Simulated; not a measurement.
# Density of states of HfS₃ monolayer

HfS₃ monolayer, a = 5.134 Å and b = 3.599 Å in the plane. An LDA calculation by the program (a plane-wave cutoff of 420 eV and 6 × 8 × 1 k-points). The curves are smoothed (Gaussian, σ = 0.2 eV). Zero is the top of the valence band.

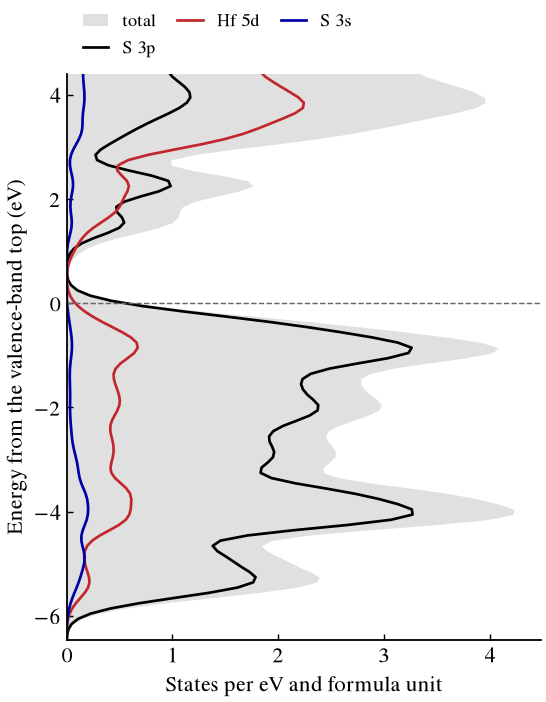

## Questions

1. What are the highest filled states made of?
2. What are the lowest empty states made of?
3. Where in the plot is the highest peak of filled states, and what makes it?

## Answers

1. Mostly S 3p (81 %) with Hf 5d (16 %), counted over the uppermost 1 eV.
2. A mix of S 3p (53 %) and Hf 5d (36 %), counted over 1.5 eV from the edge.
3. Near −4.0 eV; mainly S 3p (78 %) with Hf 5d (14 %).

LDA as a rule gives too small a gap. Spin–orbit coupling is left out; with Hf it would split and shift some states.

Cost of the run (SCF, states at listed k-points, fields at the nuclei and DOS, LDA, HfS3, 8 atoms, k-mesh 6×8×1, cutoff 420 eV): 13 s of wall time on 4 threads of Intel Xeon Gold 6455B (Sapphire Rapids), shared host.
